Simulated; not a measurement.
# Formation energy of Tl_Sr in SrO

Tl on a Sr site (Tl_Sr) in SrO (Fm3̄m), in a supercell of 54 atoms. The total energies were computed with r²SCAN. Formation energies are given with chemical potentials of the pure elements. For Sr that is the Sr-rich limit. Other conditions shift all charge states alike, by an amount that depends on the compounds of Tl too. Each straight piece belongs to one charge state, whose charge is the slope; dots mark the transition levels.

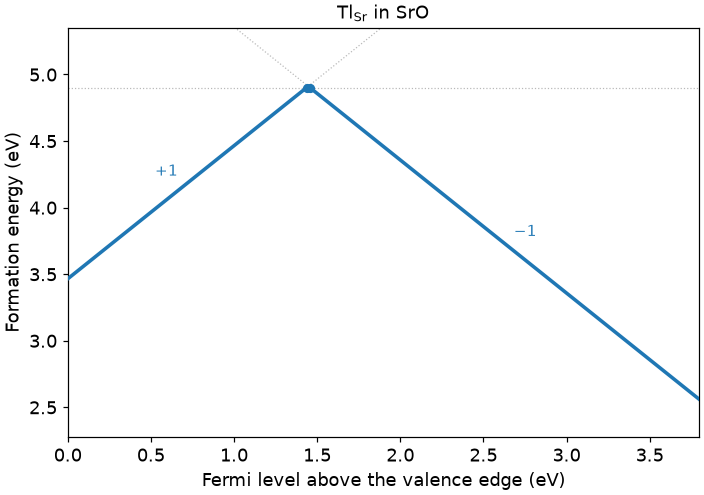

From the valence edge to the conduction edge the lowest charge state goes +1 → 0 → −1. The transition levels are ε(+1/0) = 1.44 eV and ε(0/−1) = 1.46 eV, counted from the valence edge. The range of 0 is narrower than the shift that the finite-size corrections give these levels, so it is uncertain.

Charge states from +1 to −1 were run. The corrections for finite cell size reach 0.14 eV. The gap is 3.80 eV in r²SCAN, as a rule still less than the measured one. The chemical potential of Tl is that of the pure element; where a compound with the host's elements holds it more firmly, the true limit is lower, which raises all these energies alike and leaves the levels alone.

Wall times in the study that this comes from, which may hold more runs than are used here, all on 4 threads of Arm Neoverse V2, shared host:

| run | level | formula | atoms | charge | k-mesh | cutoff | runs | wall time |
| --- | --- | --- | --- | --- | --- | --- | --- | --- |
| relaxation of atoms | r2SCAN | Sr26TlO27 | 54 | -1 | 1×1×1 | 500 eV | 1 | 87 s |
| relaxation of atoms | r2SCAN, spin-polarised | Sr26TlO27 | 54 | 0 | 1×1×1 | 500 eV | 1 | 3.5 min |
| relaxation of atoms | r2SCAN | Sr26TlO27 | 54 | +1 | 1×1×1 | 500 eV | 1 | 2 min |
| relaxation of atoms | r2SCAN, spin-polarised | Sr26TlO27 | 54 | +1 | 1×1×1 | 500 eV | 1 | 5.4 min |
| SCF | r2SCAN | SrO | 2 in the unit cell | 0 | 1×1×1 | 500 eV | 1 | 16 s |
| SCF and bands | r2SCAN | SrO | 2 | 0 | 9×9×9 | 500 eV | 2 | 1.2 s each |
| SCF, from a saved state | r2SCAN | Sr26TlO27 | 54 | -1 | 2×2×2 | 500 eV | 1 | 1.8 min |
| SCF, from a saved state | r2SCAN, spin-polarised | Sr26TlO27 | 54 | 0 | 2×2×2 | 500 eV | 3 | 3.7 to 4.1 min each |
| SCF and fields at the nuclei, from a saved state | r2SCAN, spin-polarised | Sr26TlO27 | 54 | 0 | 2×2×2 | 500 eV | 1 | 4.1 min |
| SCF, from a saved state | r2SCAN | Sr26TlO27 | 54 | +1 | 2×2×2 | 500 eV | 1 | 1.8 min |
| SCF and fields at the nuclei, from a saved state | r2SCAN, spin-polarised | Sr26TlO27 | 54 | +1 | 2×2×2 | 500 eV | 1 | 5.4 min |
| SCF | r2SCAN | SrO | 54 | 0 | 2×2×2 | 500 eV | 1 | 29 s |
| place-levels (post-processing) | r2SCAN | Sr26TlO27 | 54 | 0 | – | – | 1 | 0.42 s |

Each time is that of one step. Some steps read the files of earlier runs, which need not all be listed here.
